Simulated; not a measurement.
## SnF4 (I4/mmm): band gap by G0W0 on PBE

Aim: the quasiparticle gap of SnF4 (I4/mmm), starting from PBE.

Calculated with an electronic-structure code; PBE, then G0W0 on it, plane waves, PAW.

### Step 1. The structure

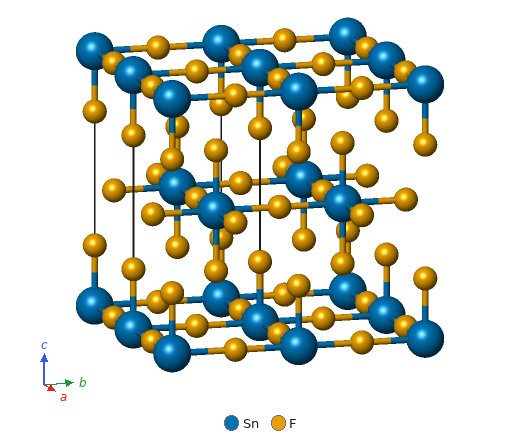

The cell as given, slightly off an axis (tin blue, fluorine orange). 2×2×1 cells are drawn. This picture shows the conventional cell, with its axes. Some periodic images of atoms are drawn too.

Coordinates:

```cif
data_structure
_symmetry_space_group_name_H-M 'I4/mmm'
_symmetry_Int_Tables_number 139
_cell_length_a 4.0500
_cell_length_b 4.0500
_cell_length_c 7.9300
_cell_angle_alpha 90.000
_cell_angle_beta 90.000
_cell_angle_gamma 90.000
_cell_volume 130.07
loop_
_atom_site_label
_atom_site_type_symbol
_atom_site_symmetry_multiplicity
_atom_site_Wyckoff_symbol
_atom_site_fract_x
_atom_site_fract_y
_atom_site_fract_z
_atom_site_occupancy
Sn1 Sn 2 a 0.00000 0.00000 0.00000 1
F1 F 4 e 0.00000 0.00000 0.23700 1
F2 F 4 c 0.00000 0.50000 0.00000 1
```

The cell and positions come from the Crystallography Open Database and are kept as given unless a step says otherwise. The default PAW set here is soft_2. Its files were made with PBE.

### Step 2. Bands along the symmetry lines

Levels along a band path and on the mesh show where this functional puts the band edges.

This step: DFT, PBE, plane waves, PAW.

File input.yaml:

```yaml
crystal:
  lattice:
    - [-2.025, 2.025, 3.965]
    - [2.025, -2.025, 3.965]
    - [2.025, 2.025, -3.965]
  atoms:
    - { symbol: Sn, position: [0.0, 0.0, 0.0] }
    - { symbol: F, position: [0.237, 0.237, 0.0] }
    - { symbol: F, position: [0.763, 0.763, 0.0] }
    - { symbol: F, position: [0.5, 0.0, 0.5] }
    - { symbol: F, position: [0.0, 0.5, 0.5] }
kpoints:
  mp_grid: { grid: [8, 8, 8] }
  band_path:
    path:
      - [[0.0, 0.0, 0.0], [1.140690938107e-17, -1.140690938107e-17, 0.5], [0.25, 0.25, 0.25], [1.330369694729e-17, 0.5, -1.330369694729e-17], [0.0, 0.0, 0.0], [0.5, 0.5, -0.5], [0.3152084204634, 0.6847915795366, -0.3152084204634]]
      - [[-0.3152084204634, 0.3152084204634, 0.3152084204634], [0.0, 0.0, 0.0]]
      - [[1.140690938107e-17, -1.140690938107e-17, 0.5], [-0.1304168409268, 0.1304168409268, 0.5]]
      - [[0.5, 0.5, -0.1304168409268], [0.5, 0.5, -0.5]]
    npoints: 10
hamiltonian:
  xc: pbe
scf:
  occupations: { method: fermi_dirac, width: 0.02 }
  n_extra_bands: 5
output:
  forces: true
  stress: true
  eigenvalues: true
  write_density: true
  write_potential: true
  elf: true
  volumetric_format: npy
```

The run is started by

```console
dft run input.yaml --threads 3 --pin off --max-ram 64512MiB --backend cuda --events-out ev --progress --plain --runs-dir out --devices 1 --max-vram 24GiB  # rebuilt from the run's record
```

Numbers of over 12 decimals in the logs are rounded to 6 here.

What it wrote:

```text
scf.n_extra_bands = 5 over 21 filled bands (N_el = 42.0): the run solves 26 bands
GPUs: using 1 of 1 available (devices: 1).
Engine: dft, x86_64-unknown-linux-gnu
Pseudopotentials: kind: paw
Pseudopotential: Sn, paw, valence charge 14, recommended cutoff 420 eV (normal), Sn.paw
Pseudopotential: F, paw, valence charge 7, recommended cutoff 420 eV (normal), F.paw
Functional definition: PBE
  parameter kappa = 0.804
  parameter beta = 0.066725
  exchange = pbe_x(kappa = kappa, mu = beta*pi^2/3)
  correlation = pbe_c(beta = beta)
device memory: the entry about to start is reckoned to put 2.3 GiB on a device that reports 78.0 GiB free (of which the cap on the GPU budget leaves the run 24.0 GiB)
GPU FFT provider: cuFFT
GPU libraries: cuBLAS 13.8.2, cuFFT 12.4.0, cuSOLVER 12.3.4
Crystal: 5 atoms, lattice volume = 65.036 Å³
Basis set: ecut = 420 eV, 1273 PW (Γ), exchange–correlation on 72×72×72 points (8 copies of the dense FFT grid, shifted against one another)
Bands: 26, of which v1, the nominal top of the filled ones, is band 21 counted from 1 (20 counted from 0)
Symmetry: 16 space group operations
Space group: I4/mmm (ITA 139), of the structure as read, at distance tolerance 4.0e-5 Å
k-points: 59 of 512
Non-local potential: Sn, projectors of the file, l = 0: 2, l = 1: 2, l = 2: 2, l = 3: 2
Non-local potential: F, projectors of the file, l = 0: 2, l = 1: 2, l = 2: 1
PAW form: soft (Blöchl's): semilocal exchange-correlation on the pseudo side does not see the compensation charge
PAW one-centre angular grid: Sn, 590 points (default); XC on 64 Gauss nodes
PAW one-centre angular grid: F, 110 points (default); XC on 64 Gauss nodes
Initial density: superposition of atomic densities (neutral atoms: chi_scale 0, normalization atom), corrected by the library's trained network
Initial wavefunctions: pseudopotential atomic-orbital guess
GPU buffer pool allocated for 46656 grid points (all kernels)
GPU transforms: local potential and band sums: pruned to the plane-wave sphere, on 36×36×36
Functional: x = pbe(κ = 0.804, μ = 0.219515), c = pbe(β = 0.066725)
SCF iter   1: F=—  HF=-9258.210933 eV  |F-HF|=—  |Δ(HF+E_count)|=         —  Δρ=2.22e-3  dr2=2.96e-3  ethr=1.77e-3  ⟨swp⟩=6.3  Hψ=7493  notcnv=0
preconditioner: auto → none  [insulator: Δε(μ)=3.596 eV  Ē_g=20.621 eV  σ=0.020 eV  W_gap=1.00  n_scr=14 (ndim 8)  ℏωp=29.8 eV  f_vac=0.107  D(μ)=0.00/eV (n_scr^D=0)  ε∞_Penn≈3.1]
SCF iter   2: F=—  HF=-9258.211693 eV  |F-HF|=—  |Δ(HF+E_count)|=   7.60e-4  Δρ=2.27e-3  dr2=1.57e-3  ethr=7.04e-6  ⟨swp⟩=2.8  Hψ=3526  notcnv=0  defer=59
SCF iter   3: F=—  HF=-9258.211566 eV  |F-HF|=—  |Δ(HF+E_count)|=   1.27e-4  Δρ=6.99e-4  dr2=1.39e-4  ethr=3.74e-6  ⟨swp⟩=2.0  Hψ=2330  notcnv=0  defer=59
SCF iter   4: F=—  HF=-9258.211722 eV  |F-HF|=—  |Δ(HF+E_count)|=   1.57e-4  Δρ=1.33e-4  dr2=4.18e-6  ethr=3.30e-7  ⟨swp⟩=2.7  Hψ=2733  notcnv=0  defer=59
SCF iter   5: F=—  HF=-9258.211894 eV  |F-HF|=—  |Δ(HF+E_count)|=   1.72e-4  Δρ=4.40e-5  dr2=4.06e-7  ethr=9.96e-9  ⟨swp⟩=2.0  Hψ=2655  notcnv=0  defer=59
SCF iter   6: F=—  HF=-9258.211895 eV  |F-HF|=—  |Δ(HF+E_count)|=   4.35e-7  Δρ=1.90e-5  dr2=1.27e-7  ethr=2.38e-10  ⟨swp⟩=13.0  Hψ=12271  notcnv=0
SCF iter   7: F=-9258.211895 eV  HF=-9258.211895 eV  |F-HF|=2.40e-9  |Δ(HF+E_count)|=   3.60e-8  Δρ=3.72e-6  dr2=4.93e-9  ethr=2.38e-10  ⟨swp⟩=9.8  Hψ=10953  notcnv=0
SCF 1 converged in 7 iterations: F = -9258.211895 eV  dr2 = 4.93e-9
  greatest PAW one-centre occupation: 0.996 electrons in one spin orbital (limit 2), on the Sn atom at site 0 (counted from 0), in its partial waves of l = 2
device memory: the entry about to start is reckoned to put 2.6 GiB on a device that reports 75.6 GiB free (of which the cap on the GPU budget leaves the run 24.0 GiB)
NSCF: frozen V_eff on 94 k-points, pencils in batches of 32, up to order 116
SCF converged after 7 iterations
Free energy (F): -9258.211895 eV
Harris-Foulkes:  -9258.211895 eV  (|F-HF|=2.40e-9)
Internal energy: -9258.211895 eV  (E = F + TS)
E sigma→0 (E₀):  -9258.211895 eV
Fermi energy:    4.504376 eV
--- Per-component energies (eV) ---
  E_band       = -297.554449
  E_kinetic    = 1015.400933
  E_local      = -3443.587082  (includes V_loc(G=0)·N_el)
  E_nonlocal   = 265.641502
  E_hartree    = 1502.931444
  E_xc         = -696.595214
  E_vxc        = -499.544052  (∫ρ·V_xc dr)
  E_paw        = -4952.769953  (= ΣΔE_a)
  E_vpaw       = -641.339232  (= ΣTr[D̂ρ^β])
  E_aug_tail   = 0.008332  (compensation charges beyond the density's cutoff)
  E_ewald      = -2949.241856
  E_smearing   = -0.000000  (= −TS)
  E_closure    = -0.000000  (closes the sum)
  Σ components = -9258.211895   (vs F -9258.211895, Δ=0.00e0)
--- Forces (eV/Å), atoms counted from 1 ---
  atom   1  Sn    -0.00000000     0.00000000    -0.00000000
  atom   2  F     -0.00000000     0.00000000     0.64932809
  atom   3  F     -0.00000000     0.00000000    -0.64932809
  atom   4  F     -0.00000000     0.00000000     0.00000000
  atom   5  F      0.00000000     0.00000000     0.00000000
  max |Σ_I F_I| component: 2.22e-16 eV/Å
--- Stress (GPa, compression-positive) ---
        8.354946       0.000000       0.000000
        0.000000       8.354946       0.000000
        0.000000      -0.000000       8.669534
  P = ⅓ Tr σ = 8.4598 GPa (84.598 kbar)
--- Band table (eV; the first three rows and the last of 59) ---
  k-point 0: bands = [... 17 lower, 1.5009, 1.5009, 2.4672, 2.4672, 6.2662, 14.5108, 15.5800, 15.5800, ... 1 higher]
  k-point 1: bands = [... 17 lower, 1.6467, 1.6634, 2.1954, 2.4719, 6.7505, 14.5933, 14.9786, 15.6221, ... 1 higher]
  k-point 2: bands = [... 17 lower, 1.6561, 1.8751, 2.0720, 2.4746, 7.9614, 13.6032, 14.2412, 15.3771, ... 1 higher]
  k-point 58: bands = [... 17 lower, 1.6689, 1.6689, 2.5485, 2.5485, 7.4451, 13.2866, 15.4129, 16.0791, ... 1 higher]
```

Elapsed: 11 s, on 1 × NVIDIA H100 80GB HBM3 (shared by 3 runs) with 3 threads of AMD EPYC 7R13 (Zen 3), shared host; peak memory 0.97 GiB; 6.1 s of CPU time.

Numbers from this step:

```
pressure             : 8.460 GPa
filled bands         : 21
gap                  : 3.561 eV
valence top at       : X
conduction bottom at : Γ
least direct gap     : 3.799 eV
```

Over mesh and path the gap is 3.561 eV, from k = (0.000, 0.000, 0.500) to k = Γ. The least direct gap found is 3.799 eV, at k = Γ. The pressure in this cell is 8 GPa; the cell is kept.

Electronic bands along the path, in eV, zero at the top of the highest nominally filled band:

| point | band 18 | band 19 | band 20 | band 21 | band 22 | band 23 | band 24 | band 25 |
| --- | --- | --- | --- | --- | --- | --- | --- | --- |
| Γ | -1.20 | -1.20 | -0.24 | -0.24 | 3.56 | 11.81 | 12.87 | 12.87 |
| X | -0.95 | -0.62 | -0.28 | 0.00 | 7.99 | 8.94 | 9.54 | 11.37 |
| P | -1.11 | -1.11 | -0.10 | -0.10 | 7.99 | 9.24 | 9.24 | 11.32 |
| N | -0.81 | -0.75 | -0.62 | -0.49 | 6.21 | 9.56 | 12.04 | 12.45 |
| Γ | -1.20 | -1.20 | -0.24 | -0.24 | 3.56 | 11.81 | 12.87 | 12.87 |
| M | -1.04 | -1.04 | -0.16 | -0.16 | 4.74 | 10.58 | 12.71 | 13.37 |
| S | -1.01 | -0.82 | -0.49 | -0.25 | 5.95 | 10.18 | 11.27 | 12.64 |
| jump to S0 | -1.01 | -0.82 | -0.49 | -0.25 | 5.95 | 10.18 | 11.27 | 12.64 |
| Γ | -1.20 | -1.20 | -0.24 | -0.24 | 3.56 | 11.81 | 12.87 | 12.87 |
| jump to X | -0.95 | -0.62 | -0.28 | 0.00 | 7.99 | 8.94 | 9.54 | 11.37 |
| R | -1.17 | -0.59 | -0.38 | -0.02 | 6.99 | 9.94 | 10.11 | 11.30 |
| jump to G | -1.17 | -0.59 | -0.38 | -0.02 | 6.99 | 9.94 | 10.11 | 11.30 |
| M | -1.04 | -1.04 | -0.16 | -0.16 | 4.74 | 10.58 | 12.71 | 13.37 |

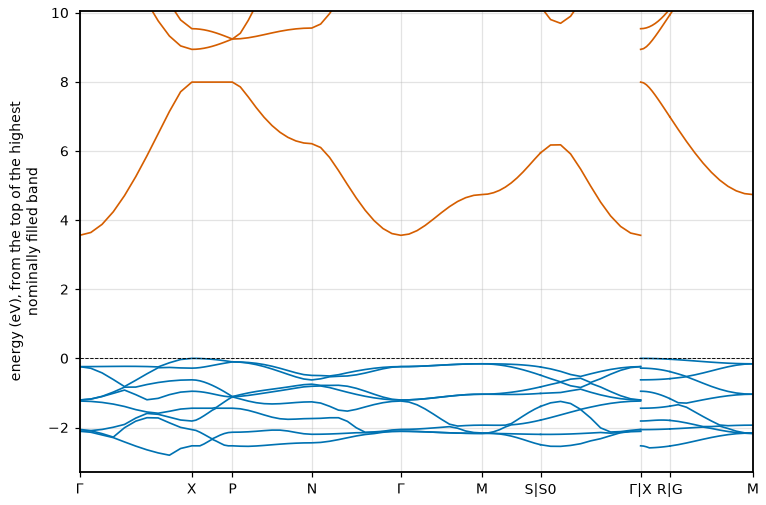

Electronic bands along the path; lines of filled and empty bands in two colours.

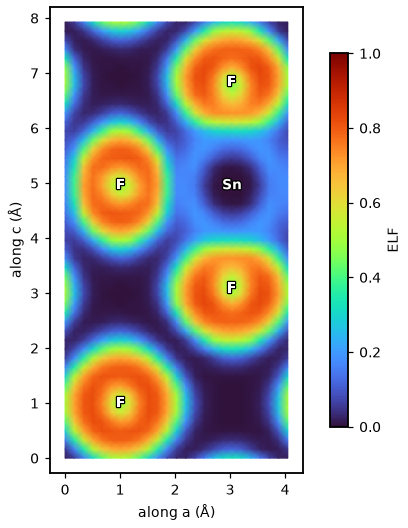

ELF in the ac plane of the conventional cell at fractional y = 0.000, with atoms of Sn and F within 0.2 Å of it. It is the smooth field of the valence electrons, not physical close to the nuclei. The map starts off the cell's origin, so that atoms lie inside it.

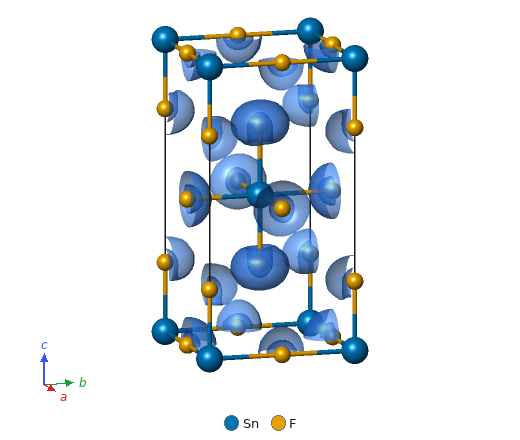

Surface of ELF = 0.75.

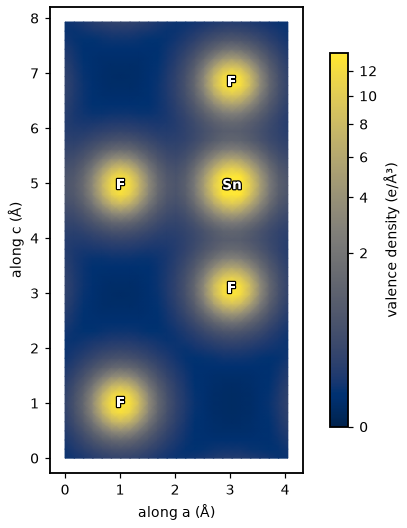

Valence density in the ac plane of the conventional cell at fractional y = 0.000, with atoms of Sn and F within 0.2 Å of it. It is the smooth field of the valence electrons, not physical close to the nuclei. The map starts off the cell's origin, so that atoms lie inside it. The colour scale is stretched toward low values.

[end of part 1 of 2]

[Paths, hosts, dates, memory and timing lines, banners, echoed tables and standing remarks are left out of the program output.]

[Logs are printed without paths, hosts, clocks, repeated set-up lines and the standing remarks that a program may print on its own settings, such as how far it seeks lower states.]

[Runs of the session that timed out or met a known fault of the program may be left out.]

[Cells called generated may have been cut or substituted from an entry of the Crystallography Open Database or the Materials Project.]

[Hosts, paths, dates, database ids (printed as entryN), source tags and the programs' standing remarks are cut or masked in the printed files.]

[Where an RPA ε∞ is given, it is that of the G0W0 mesh and is not shown converged in it. Names of k-points follow the symmetry that the program found, which can be lower than the space group named. Band edges on a path are those of the sampled points; other points can move an edge, and change direct to indirect where valleys lie close.]

[Hybrid gaps are those of their k-mesh and are not shown converged in it.]
